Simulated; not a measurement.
# V_O in ZrO2 (P2_1/c), charge +1, part 2 of 2

Wanted: the geometry of V_O at charge +1 in ZrO2 (P2_1/c), and the states that it brings. We take a cell of 384 host atoms with 1 O taken out.

Plane-wave PAW DFT, PBEsol; relaxation and single points of a defect supercell at fixed charge in a uniform background.

So far. Step 3 (Single point): The largest moments in the atoms' spheres: Zr4 0.07, Zr348 0.06, Zr250 0.04, O360 0.01, O72 0.01, O269 0.01 μB.

## (4) Levels and charges at this geometry

Level of this step: plane-wave PAW DFT, PBEsol; single point of a supercell at fixed charge in a uniform background; PAW set soft_1.

The energy is taken again at one point at (¼, ¼, ¼), on the same structure. This run also reports how far each state near the gap is spread, and the spin density at the nuclei.

The sampling is now one point at (¼, ¼, ¼).

Input file qp1_M1.quarter/input.yaml:

```yaml
crystal:
  checkpoint: "../qp1_M1.relax.run"
  host: checkpoint
total_charge: 1
basis:
  ecutwfc: 420
  xc_grid: 2
hamiltonian:
  xc: pbesol
  pseudopotentials: { kind: paw, paw: { folder: soft_1 }, xc_functional: pbe }
kpoints:
  mp_grid: { grid: [1, 1, 1], shift: [0.25, 0.25, 0.25] }
magnetization:
  spin_polarized: true
  initial_magnetization: 1
  spin_locking: { lock_magnetization: hard }
scf:
  occupations: { method: fixed }
  max_iter: 80
output:
  forces: true
  charged_corrections:
    epsilon: [[5.4, 0.0, 0.17], [0.0, 5.46, 0.0], [0.17, 0.0, 5.07]]
    static_epsilon: [[23.33, 0.0, 1.23], [0.0, 21.49, 0.0], [1.23, 0.0, 17.1]]
    defect_position: [0.501218, 0.477831, 0.558376]
  eigenvalues: true
  eigenstates: { localisation: true }
  efg: {}
checkpoint:
  read: "../qp1_M1.relax.run"
  write: "../qp1_M1.quarter.run"
  compress: false
  write_wavefunctions: false
  write_every: 100000
```

Command:

```
> dft run input.yaml --threads 32 --pin off --max-ram 84787MiB --backend cuda --events-out ev --progress --plain --runs-dir out --max-vram 78GiB
```

Numbers of over 12 decimals in the logs are rounded to 6 here.

The program printed:

```text
[...]
Zr: output.efg is read without spin–orbit coupling, which moves field gradients at and beside such atoms by some per cent and up to a factor of two; PAW files take it under magnetization.noncollinear and magnetization.spin_orbit
[...]
GPU FFT provider: cuFFT
GPU libraries: cuBLAS 13.8.1, cuFFT 12.4.0, cuSOLVER 12.3.2
[...]
Crystal: 383 atoms, lattice volume = 4465.227 Å³
Basis set: ecut = 420 eV, 87257 PW (Γ), exchange–correlation on 256×240×256 points (8 copies of the dense FFT grid, shifted against one another)
Bands: 1916, of which v1, the nominal top of the filled ones, is band 1533 counted from 1 (1532 counted from 0)
Symmetry: 1 space group operations
[...]
k-points: 1
[...]
GPU buffer pool allocated for 1966080 grid points (all kernels)
[...]
Absolute magnetization: 1.0452 μB (∫|ρ↑−ρ↓|, with the PAW one-centre terms)
[...]
Per-site moments (μB) at R_I (Å): [(8.042155406479443e-5, 0.843000), (5.715435160866913e-5, 0.844115), (2.2749002149852093e-5, 0.845651), [... 6 left out ...]
Free energy (F): -672191.955154 eV
[...]
Internal energy: -672191.955154 eV  (E = F + TS)
E sigma→0 (E₀):  -672191.955154 eV
Fermi energy:    12.859760 (↑ 12.859760, ↓ 10.345888) eV
[...]
--- Forces (eV/Å), atoms counted from 1 ---
  atom   1  Zr    -0.00234363     0.00250468    -0.00222732
  atom   2  Zr    -0.00203919    -0.00367983    -0.00225363
  [... 1 atom left out ...]
  atom   4  Zr    -0.00361066     0.00042378    -0.00568425
  [... 2 atoms left out ...]
  [... 377 more lines of this table ...]
  max |Σ_I F_I| component: 4.05e-5 eV/Å
--- PAW observables at the nuclei: V_zz in 10²¹ V/m², potentials from the cell's mean, atoms counted from 1 ---
  [...]
--- Band table (eV) ---
[...]
[key lines of the parts left out:]
SCF converged after 4 iterations
Magnetization: 1.0000 μB (1533.0000 up, 1532.0000 down)
```

Run time: 40 s. Hardware: 1 × NVIDIA GB200 with 32 threads of Arm Neoverse V2, shared host; peak memory 7.4 GiB; 13 min of CPU time.

Reading the cycles: dr2 is the Hartree energy of the density residual (eV), the measure of convergence; HF is the Harris–Foulkes estimate of the energy, which meets the free energy F at convergence.

Under PBEsol at one point at (¼, ¼, ¼) the largest force component on this structure is 0.01 eV/Å.

States next to the filling edge at the first k-point, on the run's own zero (eigenstates.tsv). The participation number counts the atoms that a state is spread over, of 383; bands count from 0.

```tsv
spin	band	energy (eV)	occupation	participation	largest share on	share
down	1526	10.306	1.00	93.4	O117	0.03
down	1527	10.308	1.00	112.0	O162	0.02
down	1528	10.318	1.00	73.8	O66	0.03
down	1529	10.329	1.00	107.6	O188	0.02
down	1530	10.338	1.00	107.6	O216	0.02
down	1531	10.346	1.00	105.5	O305	0.02
down	1532	13.847	0.00	9.9	Zr4	0.20
down	1533	14.128	0.00	196.9	Zr250	0.02
down	1534	14.137	0.00	218.7	Zr206	0.01
down	1535	14.168	0.00	239.6	Zr147	0.01
down	1536	14.180	0.00	251.2	Zr11	0.01
up	1527	10.308	1.00	110.8	O162	0.02
up	1528	10.318	1.00	73.6	O66	0.03
up	1529	10.328	1.00	107.6	O188	0.02
up	1530	10.337	1.00	107.6	O216	0.02
up	1531	10.346	1.00	105.0	O305	0.02
up	1532	12.860	1.00	8.6	Zr4	0.22
up	1533	14.121	0.00	180.2	Zr250	0.03
up	1534	14.133	0.00	218.5	Zr206	0.01
up	1535	14.162	0.00	211.1	Zr250	0.02
up	1536	14.175	0.00	251.2	Zr103	0.01
up	1537	14.228	0.00	111.9	Zr4	0.05
```

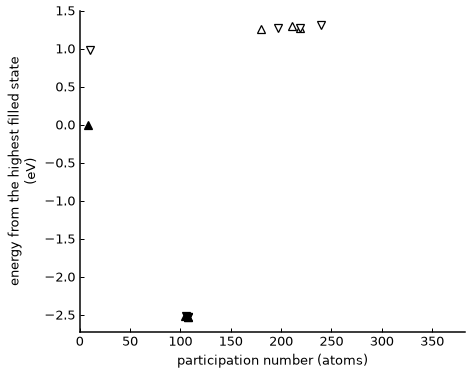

States next to the filling edge at the first k-point: energy against spread. Filled marks are occupied, open marks empty; triangles up and down are the spins.

Under PBEsol at one point at (¼, ¼, ¼), the highest filled state is spin up, spread over 9 of 383 atoms, and the lowest empty one, 0.99 eV above it, is spin down, spread over 10 of 383 atoms.

The largest moments in the atoms' spheres: Zr4 0.07, Zr348 0.06, Zr250 0.04, O360 0.01, O72 0.01, O269 0.01 μB.

Isotropic hyperfine couplings from the contact spin densities (Fermi contact term with core polarisation, no dipolar part), the largest:

```tsv
atom	isotope	distance from the centre (Å)	contact spin density (e/Å³)	A (MHz)
Zr4	91Zr	2.17	1.23	-76.3
Zr250	91Zr	2.16	1.01	-62.4
Zr348	91Zr	2.23	0.520	-32.2
O269	17O	4.25	0.155	-14.0
Zr341	91Zr	4.25	0.128	-7.9
Zr103	91Zr	4.54	0.0929	-5.7
O72	17O	2.65	0.0631	-5.7
O364	17O	4.20	0.0608	-5.5
O356	17O	2.74	0.0520	-4.7
O360	17O	2.36	0.0437	-3.9
```

From the caveats of place-levels on the PBEsol run of this state at one point at (¼, ¼, ¼), each cut to its opening words:

- charge +1 (1 μB): how wide its charge is, is not read beside other atoms or cores, and a band state would take no correction
- charge +1 (1 μB): flagged: stability check not made

## (5) What came out

```json
{
 "charge": "+1",
 "total moment": "1.00 μB, locked in the input",
 "energy gained in the first finished relaxation of this state as set up": "5.59 eV, from the randomly displaced start",
 "largest displacement from the ideal sites": "0.18 Å",
 "atoms nearest to the centre": "Zr 2.16, Zr 2.17, Zr 2.23, O 2.36, O 2.51, O 2.65 Å",
 "correction by place-levels, image charge and alignment (PBEsol)": "0.04 eV",
 "largest moment in an atom's sphere": "0.07 μB on Zr4, 2.2 Å from the centre",
 "highest filled state at the first k-point": "spin up, spread over 9 of 383 atoms",
 "lowest empty state at the first k-point": "0.99 eV above it, spin down, spread over 10 of 383 atoms",
 "largest contact hyperfine coupling": "-76 MHz (91Zr, Zr4)"
}
```

**Reading.** At charge +1 the cell relaxes by 5.59 eV from its start (a figure that depends in part on that start) in its first finished relaxation; after the last one (PBEsol) atoms stand up to 0.18 Å from the ideal sites; at the first k-point the highest filled state is spread over 9 of 383 atoms and the lowest empty one lies 0.99 eV above it. place-levels (PBEsol) holds charge +1 at 1 μB, and puts (+1/0) at 3.03 eV above the valence top, with a gap of 3.60 eV. The energy fell by 5.588 eV from the randomly displaced start; against the sites as typed, O360 ends farthest off, by 0.18 Å. Keep in mind: one k-point off the zone centre stands for the whole zone; PBEsol makes the gap too small and tends to spread out bound carriers.

[Logs are printed without paths, hosts, clocks, repeated set-up lines and the standing remarks that a program may print on its own settings, such as how far it seeks lower states.]

[Hosts, paths, dates, database ids (printed as entryN), source tags and the programs' standing remarks are cut or masked in the printed files.]

[A defect's name tells the site on which it was built; relaxed atoms can leave that site.]

[For some hosts the program warned that the k-mesh of the response run may be too coarse for force constants and the static dielectric constant; such warnings are not shown here.]
